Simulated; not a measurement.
**The series with 54 electrons, Xe to Og⁶⁴⁺**

Aim: how levels and radii change as the nucleus grows at a fixed number of electrons, all in [Xe].

Method: Dirac Kohn-Sham, PBE, spin-unpolarised, spherical densities, finite nucleus. Code: a radial shooting solver on a logarithmic mesh, Libxc functionals.

### 1 The system

- electrons: 54
- ions: Xe, Sm⁸⁺, Yb¹⁶⁺, Pt²⁴⁺, Rn³²⁺, Pu⁴⁰⁺, No⁴⁸⁺, Ds⁵⁶⁺, Og⁶⁴⁺
- configuration: [Xe]

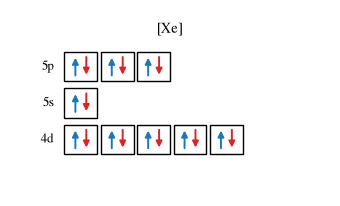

Outer shells as boxes.

In the logs a row gives level, spin channel, occupation and eigenvalue; Etot, Ekin, Encl (electron-nucleus), Eh (Hartree) and Exc are energies, all in hartree; err is the last residual, it the number of iterations.

### 2 Xe

Settings of this run:

```text
Z 54
configuration [Xe]
relativity Dirac
functional pbe,pbe
spin unpolarised
j_filling energy
nucleus finite rms 4.7859 fm
c 137.035999084
```

The log of the run:

```text
1s1/2   1   2.0000       -1262.12606895
2s1/2   1   2.0000        -196.35725980
2p1/2   1   2.0000        -184.48325609
2p3/2   1   4.0000        -172.55343340
3s1/2   1   2.0000         -40.16379300
3p1/2   1   2.0000         -35.22759392
3p3/2   1   4.0000         -32.96170797
3d3/2   1   4.0000         -24.27541644
3d5/2   1   6.0000         -23.79656406
4s1/2   1   2.0000          -7.24794535
4p1/2   1   2.0000          -5.50050071
4p3/2   1   4.0000          -5.04876876
4d3/2   1   4.0000          -2.22299176
4d5/2   1   6.0000          -2.15005831
5s1/2   1   2.0000          -0.72445669
5p1/2   1   2.0000          -0.33390317
5p3/2   1   4.0000          -0.28865607
Etot -7450.005143118802
Ekin 7914.281701414417
Encl -18114.871901898223
Eh 2937.7964885770925
Exc -187.21143121208888
err 4.797845427242603e-09
it 13
```

The top filled level is 5p3/2, -7.855 eV.

From the orbitals of this run (lengths in bohr):

```
level  occupation  energy (eV)     <r>  outermost maximum (interpolated)  90 % within  nodes
4s1/2           2      -197.23  0.7168                             0.661         1.03      3
4p1/2           2      -149.68  0.7459                             0.677         1.09      2
4p3/2           4      -137.38  0.7737                             0.701         1.13      2
4d3/2           4      -60.491  0.8707                             0.744         1.32      1
4d5/2           6      -58.506  0.8816                             0.752         1.34      1
5s1/2           2      -19.713   1.863                              1.63         2.72      4
5p1/2           2       -9.086   2.233                              1.85         3.35      3
5p3/2           4       -7.855   2.353                              1.94         3.55      3
```

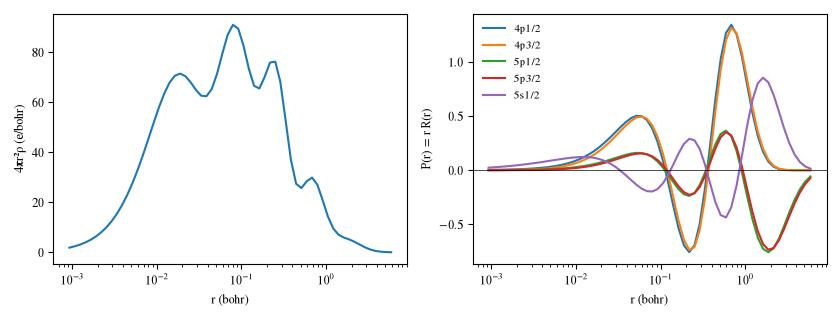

Left: shells in the radial density. Right: radial functions of the outer levels.

### 3 Sm⁸⁺

Settings of this run:

```text
Z 62
configuration [Xe] 6s0 4f0 5d0
relativity Dirac
functional pbe,pbe
spin unpolarised
j_filling energy
nucleus finite rms 5.0819 fm
c 137.035999084
```

The log of the run:

```text
1s1/2   1   2.0000       -1719.20773198
2s1/2   1   2.0000        -285.81583572
2p1/2   1   2.0000        -271.19137199
2p3/2   1   4.0000        -249.05651754
3s1/2   1   2.0000         -67.53500843
3p1/2   1   2.0000         -61.24663179
3p3/2   1   4.0000         -56.76641569
3d3/2   1   4.0000         -45.85308270
3d5/2   1   6.0000         -44.88259239
4s1/2   1   2.0000         -18.03192026
4p1/2   1   2.0000         -15.59227909
4p3/2   1   4.0000         -14.54862750
4d3/2   1   4.0000         -10.50610464
4d5/2   1   6.0000         -10.31027081
5s1/2   1   2.0000          -5.94393058
5p1/2   1   2.0000          -5.12029777
5p3/2   1   4.0000          -4.89022500
6s1/2   1   0.0000          -2.79847112
4f5/2   1   0.0000          -5.51079172
4f7/2   1   0.0000          -5.47792349
5d3/2   1   0.0000          -3.61996451
5d5/2   1   0.0000          -3.58220962
Etot -10416.335483733645
Ekin 11296.857710908282
Encl -25212.88561374202
Eh 3729.8257271534744
Exc -230.13330805338265
err 2.4669881856413202e-09
it 14
```

The top filled level is 5p3/2, -133.07 eV.

### 4 Yb¹⁶⁺

Settings of this run:

```text
Z 70
configuration [Xe] 6s0 4f0 5d0
relativity Dirac
functional pbe,pbe
spin unpolarised
j_filling energy
nucleus finite rms 5.3108 fm
c 137.035999084
```

The log of the run:

```text
1s1/2   1   2.0000       -2264.62055823
2s1/2   1   2.0000        -398.55438545
2p1/2   1   2.0000        -380.88918149
2p3/2   1   4.0000        -342.48576868
3s1/2   1   2.0000        -104.47162964
3p1/2   1   2.0000         -96.70363264
3p3/2   1   4.0000         -88.53633959
3d3/2   1   4.0000         -75.31005560
3d5/2   1   6.0000         -73.53467318
4s1/2   1   2.0000         -34.00808234
4p1/2   1   2.0000         -30.80726786
4p3/2   1   4.0000         -28.69080682
4d3/2   1   4.0000         -23.39590722
4d5/2   1   6.0000         -22.97432921
5s1/2   1   2.0000         -14.39389530
5p1/2   1   2.0000         -13.12749207
5p3/2   1   4.0000         -12.51936734
6s1/2   1   0.0000          -7.88339003
4f5/2   1   0.0000         -16.49804085
4f7/2   1   0.0000         -16.40251110
5d3/2   1   0.0000         -10.47843166
5d5/2   1   0.0000         -10.36202542
Etot -13967.638178890591
Ekin 15535.081077073155
Encl -33742.335820694236
Eh 4513.764325973594
Exc -274.14776124310373
err 6.745891286329853e-10
it 15
```

5p3/2 is the highest filled level (-340.67 eV).

### 5 Pt²⁴⁺

Settings of this run:

```text
Z 78
configuration [Xe] 6s0 4f0 5d0
relativity Dirac
functional pbe,pbe
spin unpolarised
j_filling energy
nucleus finite rms 5.427 fm
c 137.035999084
```

The log of the run:

```text
1s1/2   1   2.0000       -2907.71396094
2s1/2   1   2.0000        -537.13282412
2p1/2   1   2.0000        -516.08767244
2p3/2   1   4.0000        -452.68448974
3s1/2   1   2.0000        -151.43285704
3p1/2   1   2.0000        -142.04057368
3p3/2   1   4.0000        -128.01368523
3d3/2   1   4.0000        -112.38848090
3d5/2   1   6.0000        -109.37823559
4s1/2   1   2.0000         -55.12136987
4p1/2   1   2.0000         -51.09084591
4p3/2   1   4.0000         -47.17508834
4d3/2   1   4.0000         -40.59737272
4d5/2   1   6.0000         -39.80285928
5s1/2   1   2.0000         -25.95211557
5p1/2   1   2.0000         -24.21958979
5p3/2   1   4.0000         -22.93311495
6s1/2   1   0.0000         -15.08960510
4f5/2   1   0.0000         -31.73130503
4f7/2   1   0.0000         -31.52308669
5d3/2   1   0.0000         -20.13763639
5d5/2   1   0.0000         -19.87976177
Etot -18144.685447601827
Ekin 20811.12335504158
Encl -43946.7497619545
Eh 5311.050145561901
Exc -320.10918625080876
err 6.043991001276608e-09
it 14
```

The top filled level is 5p3/2, -624.04 eV.

### 6 Rn³²⁺

Settings of this run:

```text
Z 86
configuration [Xe] 6s0 4f0 5d0
relativity Dirac
functional pbe,pbe
spin unpolarised
j_filling energy
nucleus finite rms 5.6915 fm
c 137.035999084
```

The log of the run:

```text
1s1/2   1   2.0000       -3661.27747204
2s1/2   1   2.0000        -705.43312252
2p1/2   1   2.0000        -680.65896011
2p3/2   1   4.0000        -579.76509982
3s1/2   1   2.0000        -209.45196442
3p1/2   1   2.0000        -198.27765671
3p3/2   1   4.0000        -175.22835216
3d3/2   1   4.0000        -157.11125883
3d5/2   1   6.0000        -152.29774479
4s1/2   1   2.0000         -81.69934300
4p1/2   1   2.0000         -76.76521116
4p3/2   1   4.0000         -69.97591380
4d3/2   1   4.0000         -62.08073702
4d5/2   1   6.0000         -60.71227956
5s1/2   1   2.0000         -40.74310329
5p1/2   1   2.0000         -38.51311537
5p3/2   1   4.0000         -36.09599576
6s1/2   1   0.0000         -24.45652175
4f5/2   1   0.0000         -51.07391038
4f7/2   1   0.0000         -50.68261846
5d3/2   1   0.0000         -32.54252456
5d5/2   1   0.0000         -32.05467482
Etot -23003.66688087192
Ekin 27395.290301101166
Encl -56162.16793510585
Eh 6132.008994452233
Exc -368.79824131946856
err 3.301626452383613e-09
it 14
```

5p3/2 is the highest filled level (-982.22 eV).

### 7 Pu⁴⁰⁺

Settings of this run:

```text
Z 94
configuration [Xe] 6s0 4f0 5d0
relativity Dirac
functional pbe,pbe
spin unpolarised
j_filling energy
nucleus finite rms 5.8948 fm
c 137.035999084
```

The log of the run:

```text
1s1/2   1   2.0000       -4543.17866367
2s1/2   1   2.0000        -909.04204468
2p1/2   1   2.0000        -880.24796978
2p3/2   1   4.0000        -723.91001470
3s1/2   1   2.0000        -280.08005718
3p1/2   1   2.0000        -266.96537239
3p3/2   1   4.0000        -230.29112650
3d3/2   1   4.0000        -209.57871778
3d5/2   1   6.0000        -202.23164437
4s1/2   1   2.0000        -114.28988260
4p1/2   1   2.0000        -108.37407694
4p3/2   1   4.0000         -97.13396479
4d3/2   1   4.0000         -87.88058792
4d5/2   1   6.0000         -85.67314877
5s1/2   1   2.0000         -59.00353857
5p1/2   1   2.0000         -56.23993148
5p3/2   1   4.0000         -52.02127854
6s1/2   1   0.0000         -36.09941158
4f5/2   1   0.0000         -74.47552224
4f7/2   1   0.0000         -73.80736405
5d3/2   1   0.0000         -47.69744393
5d5/2   1   0.0000         -46.86027735
Etot -28622.82661646438
Ekin 35707.42669702825
Encl -70895.26265312888
Eh 6986.258527320069
Exc -421.2491876838097
err 2.7510724476691875e-09
it 14
```

5p3/2 is the highest filled level (-1415.6 eV).

### 8 No⁴⁸⁺

Settings of this run:

```text
Z 102
configuration [Xe] 6s0 4f0 5d0
relativity Dirac
functional pbe,pbe
spin unpolarised
j_filling energy
nucleus finite rms 5.8989 fm
c 137.035999084
```

The log of the run:

```text
1s1/2   1   2.0000       -5579.22170388
2s1/2   1   2.0000       -1156.19304790
2p1/2   1   2.0000       -1123.34172079
2p3/2   1   4.0000        -885.32117566
3s1/2   1   2.0000        -365.59959465
3p1/2   1   2.0000        -350.42825744
3p3/2   1   4.0000        -293.35108318
3d3/2   1   4.0000        -269.92757941
3d5/2   1   6.0000        -259.12982690
4s1/2   1   2.0000        -153.70844958
4p1/2   1   2.0000        -146.74050760
4p3/2   1   4.0000        -128.71935329
4d3/2   1   4.0000        -118.06057543
4d5/2   1   6.0000        -114.67406942
5s1/2   1   2.0000         -81.09180659
5p1/2   1   2.0000         -77.75917949
5p3/2   1   4.0000         -70.74375666
6s1/2   1   0.0000         -50.20279124
4f5/2   1   0.0000        -101.91411728
4f7/2   1   0.0000        -100.84880584
5d3/2   1   0.0000         -65.63154781
5d5/2   1   0.0000         -64.28922239
Etot -35114.693304388406
Ekin 46436.068348683955
Encl -88957.24788842925
Eh 7885.507934726637
Exc -479.0216993697436
err 2.6037608335045983e-09
it 14
```

5p3/2 is the highest filled level (-1925.0 eV).

### 9 Ds⁵⁶⁺

Settings of this run:

```text
Z 110
configuration [Xe] 6s0 4f0 5d0
relativity Dirac
functional pbe,pbe
spin unpolarised
j_filling energy
nucleus finite rms 6.0522 fm
c 137.035999084
```

The log of the run:

```text
1s1/2   1   2.0000       -6804.96498544
2s1/2   1   2.0000       -1458.85034916
2p1/2   1   2.0000       -1423.34639232
2p3/2   1   4.0000       -1064.19698085
3s1/2   1   2.0000        -469.29299545
3p1/2   1   2.0000        -452.26985804
3p3/2   1   4.0000        -364.57975697
3d3/2   1   4.0000        -338.31581493
3d5/2   1   6.0000        -322.93713894
4s1/2   1   2.0000        -201.12026952
4p1/2   1   2.0000        -193.12435296
4p3/2   1   4.0000        -164.81969647
4d3/2   1   4.0000        -152.70185261
4d5/2   1   6.0000        -147.70930815
5s1/2   1   2.0000        -107.51950313
5p1/2   1   2.0000        -103.61789354
5p3/2   1   4.0000         -92.31100617
6s1/2   1   0.0000         -67.03271777
4f5/2   1   0.0000        -133.37816469
4f7/2   1   0.0000        -131.76599394
5d3/2   1   0.0000         -86.38828620
5d5/2   1   0.0000         -84.34226573
Etot -42639.69509545638
Ekin 60696.828909861055
Encl -111637.60630811268
Eh 8845.611686574046
Exc -544.5293837788013
err 2.2320485202001248e-09
it 14
```

The top filled level is 5p3/2, -2511.9 eV.

### 10 Og⁶⁴⁺

Settings of this run:

```text
Z 118
configuration [Xe] 6s0 4f0 5d0
relativity Dirac
functional pbe,pbe
spin unpolarised
j_filling energy
nucleus finite rms 6.1352 fm
c 137.035999084
```

The log of the run:

```text
1s1/2   1   2.0000       -8276.05747221
2s1/2   1   2.0000       -1835.90455510
2p1/2   1   2.0000       -1803.14366526
2p3/2   1   4.0000       -1260.66286013
3s1/2   1   2.0000        -596.21587246
3p1/2   1   2.0000        -578.45159110
3p3/2   1   4.0000        -444.14465521
3d3/2   1   4.0000        -414.89741017
3d5/2   1   6.0000        -393.56900799
4s1/2   1   2.0000        -258.28236569
4p1/2   1   2.0000        -249.56051794
4p3/2   1   4.0000        -205.52808802
4d3/2   1   4.0000        -191.89163158
4d5/2   1   6.0000        -184.76725918
5s1/2   1   2.0000        -139.04663166
5p1/2   1   2.0000        -134.68515475
5p3/2   1   4.0000        -116.77687150
6s1/2   1   0.0000         -86.98164135
4f5/2   1   0.0000        -168.85378901
4f7/2   1   0.0000        -166.51321252
5d3/2   1   0.0000        -110.01862393
5d5/2   1   0.0000        -107.02119454
Etot -51451.22924287372
Ekin 80529.13828298103
Encl -141249.53693071907
Eh 9891.216476501882
Exc -622.0470716375639
err 2.0821379226052315e-08
it 13
```

The top filled level is 5p3/2, -3177.7 eV.

### 11 Results

```
  ion  E (hartree)  ε(4d3/2) (eV)  ε(4d5/2) (eV)  ε(5s1/2) (eV)  ε(5p1/2) (eV)  ε(5p3/2) (eV)  <r>(5p3/2) (bohr)
   Xe  -7450.00514        -60.491        -58.506        -19.713         -9.086         -7.855              2.353
 Sm⁸⁺  -10416.3355        -285.89        -280.56        -161.74        -139.33        -133.07              1.342
Yb¹⁶⁺  -13967.6382        -636.64        -625.16        -391.68        -357.22        -340.67             0.9949
Pt²⁴⁺  -18144.6854        -1104.7        -1083.1        -706.19        -659.05        -624.04             0.7989
Rn³²⁺  -23003.6669        -1689.3        -1652.1        -1108.7        -1048.0        -982.22             0.6695
Pu⁴⁰⁺  -28622.8266        -2391.4        -2331.3        -1605.6        -1530.4        -1415.6             0.5765
No⁴⁸⁺  -35114.6933        -3212.6        -3120.4        -2206.6        -2115.9        -1925.0             0.5060
Ds⁵⁶⁺  -42639.6951        -4155.2        -4019.4        -2925.8        -2819.6        -2511.9             0.4505
Og⁶⁴⁺  -51451.2292        -5221.6        -5027.8        -3783.7        -3665.0        -3177.7             0.4055
```

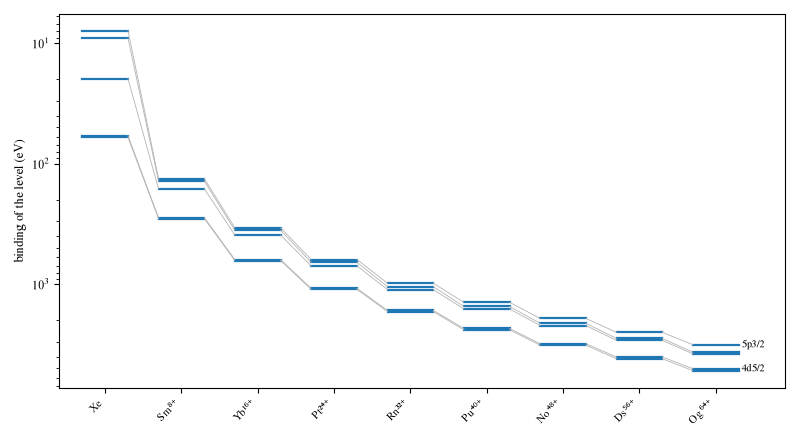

The outer levels along the series, on a logarithmic scale; empty levels red.

What this shows: From Xe to Og⁶⁴⁺ the 5p3/2 level deepens by a factor 405 and shrinks by a factor 5.80. The order of these tabulated levels, which need not hold every outer shell, does not change along the series. The configuration is held, so it need not be the ground state of every ion.

Cost: 9 timed runs behind this took 0.16 to 0.18 s of wall time each (median 0.17 s), on one thread (processor not recorded).
